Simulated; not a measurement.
**AlH (triplet): trial inputs and their diagnosis**

2 inputs are run for AlH (triplet) as typed; the log has to tell whether the result can be used and what must change.

Computed with an electronic-structure code, Gaussian basis. Level: the settings change from run to run.

15 further runs of the same task are left out: 4 for a known fault of the program, 4 that didn't finish, 7 set aside as unsound or not needed.

**1. The geometry**

The geometry is a PBE0/def2-TZVP stationary point (not a proven minimum).

2 atoms, charge 0, spin multiplicity 3.

Atoms are counted from 1 here; the program's logs count them from 0.

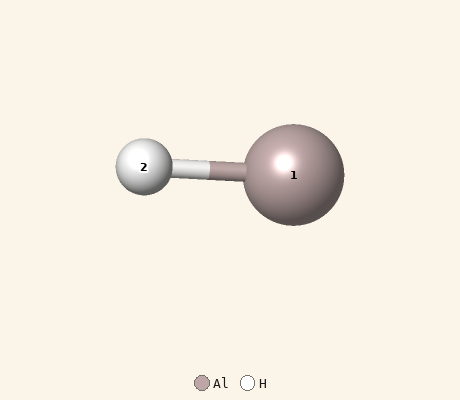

The geometry (aluminium light grey, hydrogen white); atoms are numbered from 1 in the order of the file.

**2. Try 1**

Input file in.yaml:

```yaml
crystal:
  periodic: [false, false, false]
  atoms:
    - {symbol: Al, position_ang: [0.000000, 0.000000, 0.000000]}
    - {symbol: H, position_ang: [0.000000, 0.000000, 1.604550]}
basis:
  gaussian: {orbitals: pcseg-2}
magnetization: {spin_polarized: true, initial_magnetization: 2}
correlation: {method: ccsdt_q_b, electrons: outside_noble_gas}
scf: {lower_state_search: off}
nroots: 3
```

Launch:

```sh
$ dft run in.yaml --threads 1 --pin off --events-out ev --progress --plain --max-ram 2393MiB
```

Log:

```text
Error: YAML parse error: error: line 11 column 1: unknown field `nroots`, expected one of crystal, accuracy, basis, kpoints, hamiltonian, magnetization, projection, total_charge, correlation, batch, efield, external_charges, scf, relax, neb, saddle, md, ramp, phonons, dielectric, real_time, elastic, magnetic_configurations, gw, evaluate, workflow, output, checkpoint, execution
  --> <input>:11:1
   |
 9 | correlation: {method: ccsdt_q_b, electrons: outside_noble_gas}
10 | scf: {lower_state_search: off}
11 | nroots: 3
   | ^ unknown field `nroots`, expected one of crystal, accuracy, basis, kpoints, hamiltonian, magnetization, projection, total_charge, correlation, batch, efield, external_charges, scf, relax, neb, saddle, md, ramp, phonons, dielectric, real_time, elastic, magnetic_configurations, gw, evaluate, workflow, output, checkpoint, execution
```

It took 0.03 s on 1 thread of Intel Xeon at 2.50GHz, shared host.

Diagnosis: The run was refused. The input holds a key that the program doesn't read here. To mend it, remove it or spell it as the reference does.

**3. Try 2**

Input file in.yaml:

```yaml
crystal:
  periodic: [false, false, false]
  atoms:
    - {symbol: Al, position_ang: [0.050000, 0.000000, 1.604550]}
    - {symbol: H, position_ang: [0.000000, 0.000000, 1.604550]}
basis:
  gaussian: {orbitals: "6-31++G**"}
magnetization: {spin_polarized: false, initial_magnetization: 2}
correlation: {active_space: {window: {electrons: 4, orbitals: 10}}}
```

The command is unchanged.

Log:

```text
Functional definition: HF
  name "HF"
  cite "Fock, Z. Phys. 61, 126 (1930) doi:10.1007/BF01340294"
  parent pbe
  exchange = exact_x
  correlation = 0
236 factors; integrals over basis functions are off by at most 2.7e-4 eV
mean field evaluation 1: about -3838.9862 eV, gradient 2.3e1 eV
mean field evaluation 2: about -3839.0181 eV, gradient 2.3e1 eV
mean field evaluation 4: about -3839.7600 eV, gradient 5.0e-1 eV
mean field evaluation 8: about -3839.7626 eV, gradient 2.5e-3 eV
mean field evaluation 16: about -3839.7626 eV, gradient 2.9e-4 eV
mean field evaluation 32: about -3839.5390 eV, gradient 2.6e-1 eV
mean field evaluation 64: about -3839.5169 eV, gradient 6.7e-2 eV
mean field -3839.76255928 eV, -141.1086713692 hartree, gradient 7.6e-6 eV, S^2 2.000000; 9 other end points of the search recorded, 0 dependent functions left out
reference -3839.76255928 eV, -141.1086713692 hartree; 8, 6 occupied and 21, 23 virtual orbitals, 236 factors
state -3841.37854107 eV, -141.1680576045 hartree
Total energy: -3841.37854107 eV, -141.1680576045 hartree
```

Wall time 18 s (1 thread of Intel Xeon at 2.50GHz, shared host).

**Diagnosis.** The run converged, which proves nothing about the input. One atom lies on top of another. The shortest distance is 0.05 Å, against 1.60 Å in the geometry of step 1. Its energy belongs to another geometry. Cure: restore its position.

**4. Summary**

```csv
try,level,ended,cause,time
1,CCSDT(Q)/B on UHF/pcseg-2,refused,the input holds a key that the program doesn't read here,0.03 s
2,"CASSCF(4,10)/6-31++G**",converged,one atom lies on top of another,18 s
```

1 refused, 1 converged. The input that converges on a wrong geometry or spin is the dangerous one: no error points at it, so geometry and ⟨S²⟩ have to be checked.
